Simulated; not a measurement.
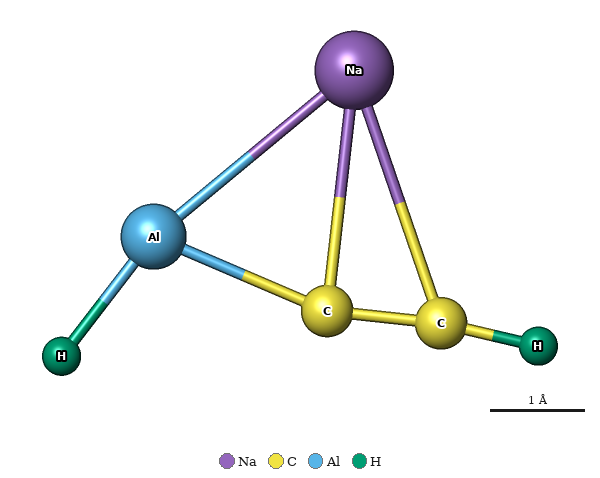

*The input geometry (ball-and-stick view, seen at a tilt). Sticks mark near contacts.*

Bond lengths as drawn: Al–C 2.02 Å, Al–H 1.61 Å, Al–Na 2.79 Å, C–C 1.22 Å, C–H 1.07 Å and C–Na 2.59 to 2.86 Å.

# Run report: C2H2AlNa, single-point calculation

System: C2H2AlNa.
Method: RKS wB97M-V/def2-TZVPP.

The geometry comes from this level: PBE0-D4/def2-TZVP.

### Output
```
Functional definition: wB97M-V
  name "wB97M-V"
  cite "Mardirossian & Head-Gordon, J. Chem. Phys. 144, 214110 (2016) doi:10.1063/1.4952647"
  cite "Becke, J. Chem. Phys. 107, 8554 (1997) doi:10.1063/1.475007"
  cite "Vydrov & Van Voorhis, J. Chem. Phys. 133, 244103 (2010) doi:10.1063/1.3521275"
  # Of w^i u^j: cxij and so on, Table III.
  parameter omega = 0.3/bohr
  parameter cx = 0.15
  parameter cx01 = 1.007
  parameter cx10 = 0.259
  parameter css00 = 0.443
  parameter css04 = -1.437
  parameter css10 = -4.535
  parameter css20 = -3.390
  parameter css43 = 4.278
  parameter cos00 = 1.000
  parameter cos10 = 1.358
  parameter cos20 = 2.924
  parameter cos21 = -8.812
  parameter cos60 = -1.390
  parameter cos61 = 9.142
  parameter b = 6.0
  parameter c = 0.01
  gx(w, u) = 1 - cx + cx01*u + cx10*w
  gss(w, u) = css00 + css04*u^4 + css10*w + css20*w^2 + css43*w^4*u^3
  gos(w, u) = cos00 + cos10*w + (cos20 + cos21*u)*w^2 + (cos60 + cos61*u)*w^6
  exchange = spin_sum(e_x_unif_sr(omega)*gx(b97_w, b97_u_x)) + cx*exact_x_sr(omega) + exact_x_lr(omega)
  correlation = spin_sum(e_c_pw_mod_same_spin*gss(b97_w, b97_u_same))
      + integral(e_c_pw_mod_opposite_spin*gos(b97_w_opposite, b97_u_opposite)) + vv10(b, c)
1027 factors; their error is unknown
309 factors; integrals over basis functions are off by at most 2.0e-5 eV
mean field evaluation 1: about -13111.6578 eV, gradient 4.3e1 eV
mean field evaluation 2: about -13113.2471 eV, gradient 3.6e1 eV
mean field evaluation 4: about -13116.6581 eV, gradient 3.4e0 eV
mean field evaluation 8: about -13116.6923 eV, gradient 5.0e-2 eV
mean field evaluation 16: about -13116.7105 eV, gradient 2.2e-4 eV
mean field -13116.71047801 eV, -482.0302192410 hartree, gradient 2.0e-5 eV, S^2 0.000000; 0 other end points of the search recorded, 0 dependent functions left out
reference -13116.71054042 eV, -482.0302215348 hartree; 19, 19 occupied and 145, 145 virtual orbitals, 1027 factors
Total energy: -13116.71054042 eV, -482.0302215348 hartree
```

The run was set up as follows.

### Input
```yaml
crystal:
  periodic: [false, false, false]
  atoms:
    - {symbol: Na, position_ang: [-0.203155, -1.399943, -1.918534]}
    - {symbol: C, position_ang: [-1.280760, -1.661360, 0.716863]}
    - {symbol: C, position_ang: [-0.597057, -0.662350, 0.531279]}
    - {symbol: Al, position_ang: [0.571602, 0.745778, -0.321062]}
    - {symbol: H, position_ang: [-1.892623, -2.488881, 1.001437]}
    - {symbol: H, position_ang: [0.825865, 1.820000, 0.855554]}
basis:
  gaussian: {orbitals: def2-TZVPP}
hamiltonian: {xc: {name: wB97M-V}}
```

Command:
```bash
dft run in.yaml --threads 2 --pin off --events-out ev --progress --plain --max-ram 4352MiB
```

### Results in brief

- outcome: converged
- total energy: −13116.7105 eV
- SCF solution under orbital rotations: stable
- hardware: 2 threads of Arm Neoverse V1, 23 GiB of memory available, shared host
- wall time: 12 s (CPU time 23 s)
- peak memory: 0.46 GiB
